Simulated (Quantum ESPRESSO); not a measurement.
## BeSe: deformation potentials from strained cells

Aim: how do the band edges of BeSe move and split under small strains?

Main program and level: Quantum ESPRESSO 7.5; DFT PBE, scalar-relativistic, plane waves, PseudoDojo norm-conserving pseudopotentials, table sr-pbe-0.4.1-standard.

The database entry behind the starting cell differs from later determinations by our own check (about 1.3 % short), so it need not match the best structure at ambient conditions.

### Step 1. The starting structure

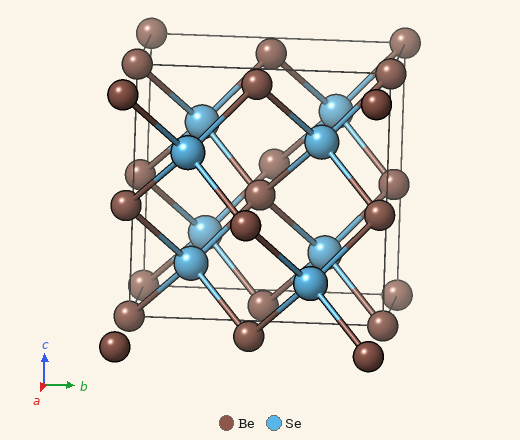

Start, viewed slightly off an axis; beryllium brown, selenium blue. 2×1×1 cells are drawn. This picture shows the conventional cell, with its axes. Bonds to atoms that aren't drawn are left out. Some periodic images of atoms are drawn too.

### Step 2. Ground state

The self-consistent density of the unstrained cell, on which its band runs build.

Input file scf.in:

```
 &control
    calculation='scf',
    prefix='x',
    outdir='./tmp',
    pseudo_dir='./pseudo',
    tprnfor=.true.,
    tstress=.true.,
 /
 &system
    ibrav=0,
    nat=2,
    ntyp=2,
    ecutwfc=88.0,
    occupations='fixed',
    nbnd=12,
 /
 &electrons
    conv_thr=1.0d-12,
    mixing_beta=0.7,
    electron_maxstep=100,
 /
ATOMIC_SPECIES
 Be      9.0122  Be.upf
 Se     78.9710  Se.upf
CELL_PARAMETERS angstrom
     0.000000000    2.535000000    2.535000000
     2.535000000    0.000000000    2.535000000
     2.535000000    2.535000000    0.000000000
ATOMIC_POSITIONS crystal
 Be     0.000000000   0.000000000   0.000000000
 Se     0.750000000   0.750000000   0.750000000
K_POINTS automatic
 8 8 8 0 0 0
```

Started as:

```bash
$ OMP_NUM_THREADS=1 mpirun -n 4 pw.x -nk 4 -in scf.in > scf.out
```

The program printed:

```text
Program PWSCF v.7.5

     This program is part of the open-source Quantum ESPRESSO suite
     for quantum simulation of materials; please cite
         "P. Giannozzi et al., J. Phys.:Condens. Matter 21 395502 (2009);
         "P. Giannozzi et al., J. Phys.:Condens. Matter 29 465901 (2017);
         "P. Giannozzi et al., J. Chem. Phys. 152 154105 (2020);
     in publications or presentations arising from this work. More details at

     Message from routine setup:
[...]
Total force =     0.000000     Total SCF correction =     0.000000

     Computing stress (Cartesian axis) and pressure

          total   stress  (Ry/bohr**3)                   (kbar)     P=       55.10
   0.00037458   0.00000000   0.00000000           55.10        0.00        0.00
   0.00000000   0.00037458   0.00000000            0.00       55.10        0.00
   0.00000000   0.00000000   0.00037458            0.00        0.00       55.10

     Writing all to output data dir ./tmp/x.save/ :
     XML data file, charge density, pseudopotentials, collected wavefunctions

   JOB DONE.
[key lines of the parts left out:]
!    total energy              =    -270.49720179 Ry
convergence has been achieved in  10 iterations
```

The job ended after 7.7 s (4 MPI ranks of Arm Neoverse V1, shared host; peak memory 0.08 GiB).

This step gave:

```
free energy                  : -3680.3019 eV
energy per atom              : -1840.1510 eV
volume per atom              : 16.29 Å³
pressure                     : 5.510 GPa
gap on the ground-state mesh : 2.536 eV
```

At this level the gap is 2.54 eV on the k-mesh of the self-consistent run, which can miss the band edges.

### Step 3. Curvature at the band edges

The curvature is taken from levels at small steps around each extremum, in 13 directions and at two step lengths.

Input file bands.in:

```
 &control
  verbosity = 'high'
    calculation='bands',
    prefix='x',
    outdir='./tmp',
    pseudo_dir='./pseudo',
 /
 &system
  nbnd = 18
    ibrav=0,
    nat=2,
    ntyp=2,
    ecutwfc=88.0,
    occupations='fixed',
 /
 &electrons
  diago_full_acc = .true.
  diago_thr_init = 1.0d-9
    conv_thr=1.0d-12,
    mixing_beta=0.7,
    electron_maxstep=100,
 /
ATOMIC_SPECIES
 Be      9.0122  Be.upf
 Se     78.9710  Se.upf
CELL_PARAMETERS angstrom
     0.000000000    2.535000000    2.535000000
     2.535000000    0.000000000    2.535000000
     2.535000000    2.535000000    0.000000000
ATOMIC_POSITIONS crystal
 Be     0.000000000   0.000000000   0.000000000
 Se     0.750000000   0.750000000   0.750000000
K_POINTS crystal
 106
   0.000000000 -0.500000000 -0.500000000 1
   0.000000000 -0.483861689 -0.483861689 1
   0.016138311 -0.500000000 -0.483861689 1
   0.016138311 -0.483861689 -0.500000000 1
   0.011411509 -0.488588491 -0.477176981 1
  -0.011411509 -0.488588491 -0.500000000 1
   0.011411509 -0.477176981 -0.488588491 1
  -0.011411509 -0.500000000 -0.488588491 1
      [... 98 more points cut here ...]
```

Started as:

```bash
$ OMP_NUM_THREADS=1 mpirun -n 4 pw.x -nk 4 -in bands.in > bands.out
```

The program printed:

```text
[banner, memory and clock lines left out]
Program PWSCF v.7.5

     Atomic positions and unit cell read from directory:
     ./tmp/x.save/

     Message from routine setup:
     using ibrav=0 with symmetry is DISCOURAGED, use correct ibrav instead

     G-vector sticks info

     bravais-lattice index     =            0
     lattice parameter (alat)  =       6.7747  a.u.
     unit-cell volume          =     219.8672 (a.u.)^3
     number of atoms/cell      =            2
     number of atomic types    =            2
     number of electrons       =        20.00
[...]
-91.4329 -38.7125 -38.7101 -38.7101 -38.7050 -38.7036  -4.0120   2.8449
[...]
24.9085  24.9085

          k =-0.7071 0.0228-0.0000 (  3038 PWs)   bands (ev):

[...]
24.7579  24.9016

          k =-0.7071 0.0000 0.0228 (  3038 PWs)   bands (ev):

[...]
24.7579  24.9016

     [... levels at further points cut ...]
          k = 0.0099-0.0099-0.0099 (  3116 PWs)   bands (ev):

   -91.4330 -38.7122 -38.7122 -38.7122 -38.7045 -38.7045  -5.9537   8.1103
     8.1299   8.1299  12.8366  13.1628  13.1628  13.1746  20.4583  20.8270
    20.8270  22.8938

     XML data file, pseudopotentials, collected wavefunctions
```

It took 17 s on 4 MPI ranks; peak memory 0.09 GiB.

Numbers from this step:

```yaml
gap: 2.536 eV
least_direct_gap_at_the_extrema: 4.697 eV
```

Principal masses from central differences at 0.008 and 0.03 1/Å; none where several bands meet, where no mass tensor could be fitted or where the gap at the point is too small for a parabola; 0.04 and 0.08 1/Å away from Γ, extrapolated to zero step, since the plane-wave count jumps with k. Band extrema:

```tsv
band	point	k1	k2	k3	valleys in the zone	degeneracy	E - E_VBM (eV)	direct gap there (eV)	m1 (m_e)	m2 (m_e)	m3 (m_e)	DOS mass of one valley (m_e)	conductivity mass (m_e)	non-parabolicity (1/eV)
conduction	X	0	0.5	0.5	3	1	2.536	5.346	0.26	0.26	0.856	0.387	0.339	-
valence	Γ	0	0	0	1	3	0	4.697	-	-	-	-	-	-
```

The refined gap is 2.536 eV, within a few meV of the value on the ground-state mesh. The valence top is threefold here, which spin–orbit coupling would split.

### Step 4. Ground state of the strained cell: uniform, +1 %

Uniform scaling of the cell gives the volume potentials and the stiffness against it.

The cell differs from the one that the last finished run ended in (a 3.585 → 3.621 Å, b 3.585 → 3.621 Å, c 3.585 → 3.621 Å).

scf.in, as its differences from that of step 2:

```diff
@@ -17,3 +17,3 @@
  &electrons
-    conv_thr=1.0d-12,
+    conv_thr=1.0d-10,
     mixing_beta=0.7,
@@ -25,5 +25,5 @@
 CELL_PARAMETERS angstrom
-     0.000000000    2.535000000    2.535000000
-     2.535000000    0.000000000    2.535000000
-     2.535000000    2.535000000    0.000000000
+     0.000000000    2.560350000    2.560350000
+     2.560350000    0.000000000    2.560350000
+     2.560350000    2.560350000    0.000000000
 ATOMIC_POSITIONS crystal
@@ -32,2 +32,2 @@
 K_POINTS automatic
- 8 8 8 0 0 0
+ 6 6 6 0 0 0
```

Started as:

```bash
$ OMP_NUM_THREADS=1 mpirun -n 4 pw.x -nk 4 -in scf.in > scf.out
```

The program printed:

```text
[banner, memory and clock lines left out]
Program PWSCF v.7.5

     Message from routine setup:
     using ibrav=0 with symmetry is DISCOURAGED, use correct ibrav instead

     G-vector sticks info

     bravais-lattice index     =            0
     lattice parameter (alat)  =       6.8425  a.u.
     unit-cell volume          =     226.5294 (a.u.)^3
     number of atoms/cell      =            2
     number of atomic types    =            2
     number of electrons       =        20.00
[...]
atom    2 type  2   force =     0.00000000   -0.00000000    0.00000000

     Total force =     0.000000     Total SCF correction =     0.000000

     Computing stress (Cartesian axis) and pressure

          total   stress  (Ry/bohr**3)                   (kbar)     P=       28.28
   0.00019226  -0.00000000  -0.00000000           28.28       -0.00       -0.00
  -0.00000000   0.00019226   0.00000000           -0.00       28.28        0.00
  -0.00000000   0.00000000   0.00019226           -0.00        0.00       28.28

     XML data file, charge density, pseudopotentials, collected wavefunctions
[key lines of the parts left out:]
!    total energy              =    -270.49877478 Ry
convergence has been achieved in   8 iterations
```

Wall time 4 s (4 MPI ranks); peak memory 0.25 GiB.

A gap read on the k-mesh alone can miss the band edges.

### Step 5. Strained cell: uniform, +1 %

The levels at the band extrema in this cell.

Input file bands.in:

```
 &control
  verbosity = 'high'
    calculation='bands',
    prefix='x',
    outdir='./tmp',
    pseudo_dir='./pseudo',
 /
 &system
  nbnd = 18
    ibrav=0,
    nat=2,
    ntyp=2,
    ecutwfc=88.0,
    occupations='fixed',
 /
 &electrons
  diago_full_acc = .true.
  diago_thr_init = 1.0d-9
    conv_thr=1.0d-10,
    mixing_beta=0.7,
    electron_maxstep=100,
 /
ATOMIC_SPECIES
 Be      9.0122  Be.upf
 Se     78.9710  Se.upf
CELL_PARAMETERS angstrom
     0.000000000    2.560350000    2.560350000
     2.560350000    0.000000000    2.560350000
     2.560350000    2.560350000    0.000000000
ATOMIC_POSITIONS crystal
 Be     0.000000000   0.000000000   0.000000000
 Se     0.750000000   0.750000000   0.750000000
K_POINTS crystal
 4
   0.000000000  0.500000000  0.500000000 1
   0.500000000  0.000000000  0.500000000 1
   0.500000000  0.500000000  0.000000000 1
   0.000000000  0.000000000  0.000000000 1
```

Started as:

```bash
$ OMP_NUM_THREADS=1 mpirun -n 4 pw.x -nk 4 -in bands.in > bands.out
```

The program printed:

```text
[banner, memory and clock lines left out]
Program PWSCF v.7.5

     Atomic positions and unit cell read from directory:
     ./tmp/x.save/

     Message from routine setup:
     using ibrav=0 with symmetry is DISCOURAGED, use correct ibrav instead

     G-vector sticks info

     bravais-lattice index     =            0
     lattice parameter (alat)  =       6.8425  a.u.
     unit-cell volume          =     226.5294 (a.u.)^3
     number of atoms/cell      =            2
     number of atomic types    =            2
     number of electrons       =        20.00
[...]
5.0153   5.0153  10.3190  11.9324  19.5661  19.5661  22.5206  22.6752
    24.2478  24.2478

          k = 0.0000 0.7071 0.0000 (  3138 PWs)   bands (ev):

   -91.9197 -39.0709 -39.0689 -39.0689 -39.0644 -39.0632  -4.3266   2.5747
[...]
24.2478  24.2478

          k = 0.0000 0.0000 0.7071 (  3138 PWs)   bands (ev):

[...]
24.2478  24.2478

          k = 0.0000 0.0000 0.0000 (  3143 PWs)   bands (ev):

   -91.9197 -39.0706 -39.0706 -39.0706 -39.0639 -39.0639  -6.1721   7.7158
     7.7158   7.7158  12.1864  12.7445  12.7445  12.7445  19.8708  20.3440
    20.3440  22.3748

     XML data file, pseudopotentials, collected wavefunctions
```

The job ended after 1.4 s (4 MPI ranks; peak memory 0.25 GiB; 5.3 s of CPU time).

From the highest filled level of the list; bands 1 to 10 are filled. Levels at the listed points:

```tsv
k1	k2	k3	band 8 (eV)	band 9 (eV)	band 10 (eV)	band 11 (eV)	band 12 (eV)	band 13 (eV)
0	0.5	0.5	-5.141	-2.7	-2.7	2.603	4.217	11.85
0.5	0	0.5	-5.141	-2.7	-2.7	2.603	4.217	11.85
0.5	0.5	0	-5.141	-2.7	-2.7	2.603	4.217	11.85
0	0	0	0	0	0	4.471	5.029	5.029
```

### Step 6. Ground state of the strained cell: uniform, -1 %

The same strain reversed: the difference of the two runs gives the linear term.

The cell differs from the one that the last finished run ended in (a 3.621 → 3.549 Å, b 3.621 → 3.549 Å, c 3.621 → 3.549 Å).

scf.in, as its differences from that of step 4:

```diff
@@ -25,5 +25,5 @@
 CELL_PARAMETERS angstrom
-     0.000000000    2.560350000    2.560350000
-     2.560350000    0.000000000    2.560350000
-     2.560350000    2.560350000    0.000000000
+     0.000000000    2.509650000    2.509650000
+     2.509650000    0.000000000    2.509650000
+     2.509650000    2.509650000    0.000000000
 ATOMIC_POSITIONS crystal
```

Started as:

```bash
$ OMP_NUM_THREADS=1 mpirun -n 4 pw.x -nk 4 -in scf.in > scf.out
```

The program printed:

```text
[banner, memory and clock lines left out]
Program PWSCF v.7.5

     Message from routine setup:
     using ibrav=0 with symmetry is DISCOURAGED, use correct ibrav instead

     G-vector sticks info

     bravais-lattice index     =            0
     lattice parameter (alat)  =       6.7070  a.u.
     unit-cell volume          =     213.3369 (a.u.)^3
     number of atoms/cell      =            2
     number of atomic types    =            2
     number of electrons       =        20.00
[...]
atom    2 type  2   force =    -0.00000000   -0.00000000   -0.00000000

     Total force =     0.000000     Total SCF correction =     0.000000

     Computing stress (Cartesian axis) and pressure

          total   stress  (Ry/bohr**3)                   (kbar)     P=       86.26
   0.00058639  -0.00000000  -0.00000000           86.26       -0.00       -0.00
  -0.00000000   0.00058639  -0.00000000           -0.00       86.26       -0.00
  -0.00000000  -0.00000000   0.00058639           -0.00       -0.00       86.26

     XML data file, charge density, pseudopotentials, collected wavefunctions
[key lines of the parts left out:]
!    total energy              =    -270.49374606 Ry
convergence has been achieved in   8 iterations
```

Run time: 3.9 s. Hardware: 4 MPI ranks; peak memory 0.25 GiB; 15 s of CPU time.

The run ends at a pressure of 8.63 GPa.

### Step 7. Strained cell: uniform, -1 %

bands.in, as its differences from that of step 5:

```diff
@@ -26,5 +26,5 @@
 CELL_PARAMETERS angstrom
-     0.000000000    2.560350000    2.560350000
-     2.560350000    0.000000000    2.560350000
-     2.560350000    2.560350000    0.000000000
+     0.000000000    2.509650000    2.509650000
+     2.509650000    0.000000000    2.509650000
+     2.509650000    2.509650000    0.000000000
 ATOMIC_POSITIONS crystal
```

Started as:

```bash
$ OMP_NUM_THREADS=1 mpirun -n 4 pw.x -nk 4 -in bands.in > bands.out
```

The program printed:

```text
[banner, memory and clock lines left out]
Program PWSCF v.7.5

     Atomic positions and unit cell read from directory:
     ./tmp/x.save/

     Message from routine setup:
     using ibrav=0 with symmetry is DISCOURAGED, use correct ibrav instead

     G-vector sticks info

     bravais-lattice index     =            0
     lattice parameter (alat)  =       6.7070  a.u.
     unit-cell volume          =     213.3369 (a.u.)^3
     number of atoms/cell      =            2
     number of atomic types    =            2
     number of electrons       =        20.00
[...]
5.6466   5.6466  11.0350  12.7451  20.9271  20.9271  24.1129  24.1672
    25.5107  25.5107

          k = 0.0000 0.7071 0.0000 (  2954 PWs)   bands (ev):

   -90.9345 -38.3309 -38.3282 -38.3282 -38.3225 -38.3208  -3.6648   3.1042
[...]
25.5107  25.5107

          k = 0.0000 0.0000 0.7071 (  2954 PWs)   bands (ev):

[...]
25.5107  25.5107

          k = 0.0000 0.0000 0.0000 (  2975 PWs)   bands (ev):

   -90.9346 -38.3305 -38.3305 -38.3305 -38.3218 -38.3218  -5.7276   8.5725
     8.5725   8.5725  13.5039  13.5862  13.5862  13.5862  21.0623  21.3824
    21.3824  23.4448

     XML data file, pseudopotentials, collected wavefunctions
```

Elapsed: 1.4 s, on 4 MPI ranks; peak memory 0.25 GiB.

From the highest filled level of the list; bands 1 to 10 are filled. Levels at the listed points:

```tsv
k1	k2	k3	band 8 (eV)	band 9 (eV)	band 10 (eV)	band 11 (eV)	band 12 (eV)	band 13 (eV)
0	0.5	0.5	-5.468	-2.926	-2.926	2.462	4.173	12.35
0.5	0	0.5	-5.468	-2.926	-2.926	2.462	4.173	12.35
0.5	0.5	0	-5.468	-2.926	-2.926	2.462	4.173	12.35
0	0	0	0	0	0	4.931	5.014	5.014
```

### Step 8. Ground state of the strained cell: along z, +1 %

A stretch along z lowers the symmetry: it can split degenerate edges and shift valleys on the z axis against those on x and y.

The cell differs from the one that the last finished run ended in (a 3.549 → 3.603 Å, b 3.549 → 3.603 Å, c 3.549 → 3.585 Å, γ 60.0 → 59.7°).

scf.in, as its differences from that of step 6:

```diff
@@ -25,5 +25,5 @@
 CELL_PARAMETERS angstrom
-     0.000000000    2.509650000    2.509650000
-     2.509650000    0.000000000    2.509650000
-     2.509650000    2.509650000    0.000000000
+     0.000000000    2.535000000    2.560350000
+     2.535000000    0.000000000    2.560350000
+     2.535000000    2.535000000    0.000000000
 ATOMIC_POSITIONS crystal
```

Started as:

```bash
$ OMP_NUM_THREADS=1 mpirun -n 4 pw.x -nk 4 -in scf.in > scf.out
```

The program printed:

```text
[banner, memory and clock lines left out]
Program PWSCF v.7.5

     Message from routine setup:
     using ibrav=0 with symmetry is DISCOURAGED, use correct ibrav instead

     G-vector sticks info

     bravais-lattice index     =            0
     lattice parameter (alat)  =       6.8087  a.u.
     unit-cell volume          =     222.0659 (a.u.)^3
     number of atoms/cell      =            2
     number of atomic types    =            2
     number of electrons       =        20.00
[...]
atom    2 type  2   force =    -0.00000000    0.00000000    0.00000000

     Total force =     0.000000     Total SCF correction =     0.000000

     Computing stress (Cartesian axis) and pressure

          total   stress  (Ry/bohr**3)                   (kbar)     P=       46.11
   0.00033209  -0.00000000   0.00000000           48.85       -0.00        0.00
   0.00000000   0.00033209  -0.00000000            0.00       48.85       -0.00
  -0.00000000   0.00000000   0.00027611           -0.00        0.00       40.62

     XML data file, charge density, pseudopotentials, collected wavefunctions
[key lines of the parts left out:]
!    total energy              =    -270.49760506 Ry
convergence has been achieved in   8 iterations
```

It took 6.8 s on 4 MPI ranks; peak memory 0.25 GiB; 27 s of CPU time.

The run ends at a pressure of 4.61 GPa.

### Step 9. Strained cell: along z, +1 %

bands.in, as its differences from that of step 7:

```diff
@@ -26,5 +26,5 @@
 CELL_PARAMETERS angstrom
-     0.000000000    2.509650000    2.509650000
-     2.509650000    0.000000000    2.509650000
-     2.509650000    2.509650000    0.000000000
+     0.000000000    2.535000000    2.560350000
+     2.535000000    0.000000000    2.560350000
+     2.535000000    2.535000000    0.000000000
 ATOMIC_POSITIONS crystal
```

Started as:

```bash
$ OMP_NUM_THREADS=1 mpirun -n 4 pw.x -nk 4 -in bands.in > bands.out
```

The program printed:

```text
[banner, memory and clock lines left out]
Program PWSCF v.7.5

     Atomic positions and unit cell read from directory:
     ./tmp/x.save/

     Message from routine setup:
     using ibrav=0 with symmetry is DISCOURAGED, use correct ibrav instead

     G-vector sticks info

     bravais-lattice index     =            0
     lattice parameter (alat)  =       6.8087  a.u.
     unit-cell volume          =     222.0659 (a.u.)^3
     number of atoms/cell      =            2
     number of atomic types    =            2
     number of electrons       =        20.00
[...]
5.1870   5.2033  10.5285  12.1665  20.0034  20.0142  23.0851  23.1467
    24.6434  24.6667

          k = 0.0000 0.7107 0.0000 (  3090 PWs)   bands (ev):

   -91.5970 -38.8302 -38.8280 -38.8256 -38.8229 -38.8204  -4.0970   2.7689
[...]
24.6434  24.6667

          k = 0.0000 0.0000 0.7036 (  3082 PWs)   bands (ev):

[...]
24.6774  24.6774

          k = 0.0000 0.0000 0.0000 (  3119 PWs)   bands (ev):

   -91.5971 -38.8299 -38.8299 -38.8276 -38.8232 -38.8203  -6.0267   7.9562
     8.0131   8.0131  12.6145  13.0134  13.0134  13.0331  20.2600  20.5606
    20.8016  22.5336

     XML data file, pseudopotentials, collected wavefunctions
```

Elapsed: 1.5 s, on 4 MPI ranks; peak memory 0.25 GiB; 5.5 s of CPU time.

From the highest filled level of the list; bands 1 to 10 are filled. Levels at the listed points:

```tsv
k1	k2	k3	band 8 (eV)	band 9 (eV)	band 10 (eV)	band 11 (eV)	band 12 (eV)	band 13 (eV)
0	0.5	0.5	-5.244	-2.826	-2.81	2.515	4.153	11.99
0.5	0	0.5	-5.244	-2.826	-2.81	2.515	4.153	11.99
0.5	0.5	0	-5.31	-2.74	-2.74	2.588	4.249	11.99
0	0	0	-0.0569	0	0	4.601	5	5
```

[end of part 1 of 2]

[Launcher and loader lines and one remark on files are left out of these logs.]

[Logs are printed without paths, hosts, clocks, repeated set-up lines and the standing remarks that a program may print on its own settings, such as how far it seeks lower states.]

[Hosts, paths, dates, database ids (printed as entryN), source tags and the programs' standing remarks are cut or masked in the printed files.]
